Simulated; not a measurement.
**GeIH3 (GeH₃I): trial inputs and their diagnosis**

Aim: try 2 inputs for GeIH3 (GeH₃I) as typed, read how each ends, and find what has to change.

Program: an electronic-structure code, Gaussian basis. Level of theory: the settings change from run to run. These are calculated values, not measurements.

## Step 1: The molecule

An earlier PBE0-D4 in a triple-zeta def2 set relaxation fixed the geometry. I takes a core potential in def2 sets; no spin-orbit term is included.

5 atoms, charge 0, spin multiplicity 1.

Atoms are counted from 1 here; the program's logs count them from 0.

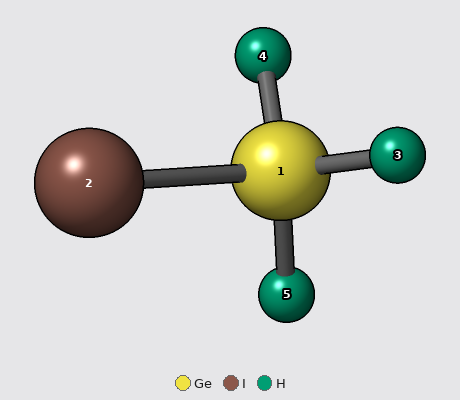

The geometry (germanium yellow, iodine brown, hydrogen teal); atoms are numbered from 1 in the order of the file.

## Step 2: Try 1

The input, in.yaml:

```yaml
crystal:
  periodic: [false, false, false]
  atoms:
    - {symbol: Ge, position_ang: [-0.002910, 0.004539, -0.496782]}
    - {symbol: I, position_ang: [0.029586, -0.045975, 5.033968]}
    - {symbol: H, position_ang: [3.204609, 0.024410, -1.531262]}
    - {symbol: H, position_ang: [-1.624668, 2.791435, -1.477507]}
    - {symbol: H, position_ang: [-1.606617, -2.774409, -1.528417]}
basis:
  gaussian: {orbitals: def2-mTZVP, fitting: {mean_field: def2-universal-jkfit}}
magnetization: {spin_polarized: true, initial_magnetization: 2}
hamiltonian: {xc: {name: CAM-B3LYP}, dispersion: d3bj}
scf: {omitted_lower_state_checks: [starts]}
```

Run with:

```console
> dft run in.yaml --threads 4 --pin off --events-out ev --progress --plain --max-ram 3916MiB
```

The program printed:

```text
Functional definition: CAM-B3LYP
  name "CAM-B3LYP"
  cite "Yanai, Tew & Handy, Chem. Phys. Lett. 393, 51 (2004) doi:10.1016/j.cplett.2004.06.011"
  cite "Iikura, Tsuneda, Yanai & Hirao, J. Chem. Phys. 115, 3540 (2001) doi:10.1063/1.1383587"
  cite "Becke, Phys. Rev. A 38, 3098 (1988) doi:10.1103/PhysRevA.38.3098"
  cite "Lee, Yang & Parr, Phys. Rev. B 37, 785 (1988) doi:10.1103/PhysRevB.37.785"
  cite "Vosko, Wilk & Nusair, Can. J. Phys. 58, 1200 (1980) doi:10.1139/p80-159"
  parameter alpha = 0.19
  parameter beta = 0.46
  parameter omega = 0.33/bohr
  parameter ac = 0.81
  # Exact exchange under (alpha + beta erf(omega r))/r, Becke's under what is left of 1/r.
  exchange = (1 - alpha - beta)*b88_x + beta*b88_x_sr(omega) + alpha*exact_x + beta*exact_x_lr(omega)
  correlation = (1 - ac)*vwn5_c + ac*lyp_c
these checks for a lower state are left out or cut short: starts
538 factors; integrals over basis functions are off by at most 1.4e0 eV
538 factors; integrals over basis functions are off by at most 2.1e-4 eV
mean field evaluation 1: about -64649.2145 eV, gradient 2.1e1 eV
mean field evaluation 2: about -64468.4234 eV, gradient 8.6e1 eV
mean field evaluation 4: about -64542.6666 eV, gradient 6.3e1 eV
mean field evaluation 8: about -64656.6080 eV, gradient 1.1e1 eV
mean field evaluation 16: about -64658.2567 eV, gradient 1.2e-3 eV
mean field -64658.25671190 eV, -2376.1471072219 hartree, gradient 2.7e-6 eV, S^2 3.657390; 0 other end points of the search recorded, 0 dependent functions left out
reference -64658.25687122 eV, -2376.1471130766 hartree; 31, 29 occupied and 50, 52 virtual orbitals, 538 factors
Total energy: -64658.30952576 eV, -2376.1490480955 hartree
Checks for a lower state left out: starts
```

Run time: 16 s. Hardware: 4 threads of Intel Xeon at 2.50GHz, shared host.

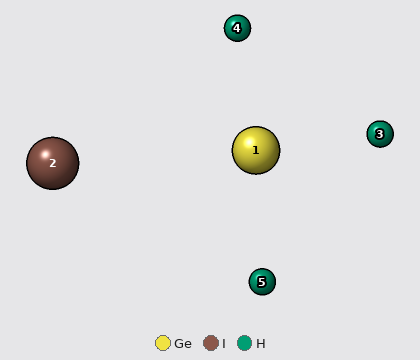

The geometry of this input.

Diagnosis: It ended without an error, which proves nothing about the input. The geometry is stretched to more than twice its size. The shortest distance is 3.37 Å (Ge1–H5), against 1.53 Å in the relaxed molecule. It also asks for charge 0 and multiplicity 3, another species or state than the molecule above. Its energy is no property of the relaxed molecule. Cure: use the relaxed coordinates, and set charge and spin to those of the species named.

## Step 3: Try 2

The input, in.yaml:

```yaml
crystal:
  periodic: [false, false, false]
  atoms:
    - {symbol: Ge, position_ang: [-0.000926, 0.001238, -0.135486]}
    - {symbol: I, position_ang: [0.009414, -0.012539, 1.601717]}
    - {symbol: H, position_ang: [0.873984, 0.007767, -0.417617]}
    - {symbol: H, position_ang: [-0.443091, 0.761300, -0.402956]}
    - {symbol: H, position_ang: [-0.438168, -0.756657, -0.486315]}
basis:
  gaussian: {orbitals: def2-SVPD}
hamiltonian: {xc: {name: r2SCAN50}, dispersion: d4}
scf: {lower_state_search: off}
```

Launched as before.

The program printed (excerpt; [...] marks lines left out):

```text
Functional definition: r2SCAN50
  name "r2SCAN50"
  cite "Bursch, Neugebauer, Ehlert & Grimme, J. Chem. Phys. 156, 134105 (2022) doi:10.1063/5.0086040"
  cite "Furness, Kaplan, Ning, Perdew & Sun, J. Phys. Chem. Lett. 11, 8208 (2020) doi:10.1021/acs.jpclett.0c02405"
  cite "Furness, Kaplan, Ning, Perdew & Sun, J. Phys. Chem. Lett. 11, 9248 (2020) doi:10.1021/acs.jpclett.0c03077"
  parent r2scan
[...]
1045 factors; integrals over basis functions are off by at most 7.7e-4 eV
[...]
mean field -64622.72864965 eV, -2374.8414750159 hartree, gradient 6.8e-6 eV, S^2 0.000000; 0 other end points of the search recorded, 0 dependent functions left out
reference -64622.72866193 eV, -2374.8414754673 hartree; 30, 30 occupied and 67, 67 virtual orbitals, 1045 factors
Total energy: -64622.75688137 eV, -2374.8425125123 hartree
Checks for a lower state left out: stability, starts, cluster_reference, orbital_swaps, neighbouring_geometries, increment
```

Wall time 3.5 s (4 threads of Intel Xeon at 2.50GHz, shared host).

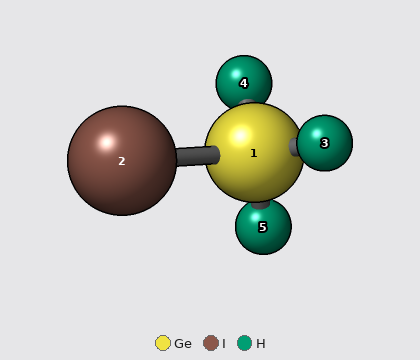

The geometry of this input.

What is wrong: The run converged, but a converged run isn't a right one. The geometry is squeezed well below its size. The shortest distance is 0.92 Å (Ge1–H4), against 1.53 Å in the relaxed molecule. Its energy is no property of the relaxed molecule. Cure: use the relaxed coordinates.

## Step 4: Summary

| try | level | ended | cause | time |
| --- | --- | --- | --- | --- |
| 1 | CAM-B3LYP/def2-mTZVP | converged | the geometry is stretched to more than twice its size | 16 s |
| 2 | r2SCAN50/def2-SVPD | converged | the geometry is squeezed well below its size | 3.5 s |

In words: 2 converged. The dangerous case is the input that converges on a wrong geometry, charge, spin, basis or grid: often only a look at the input shows it.
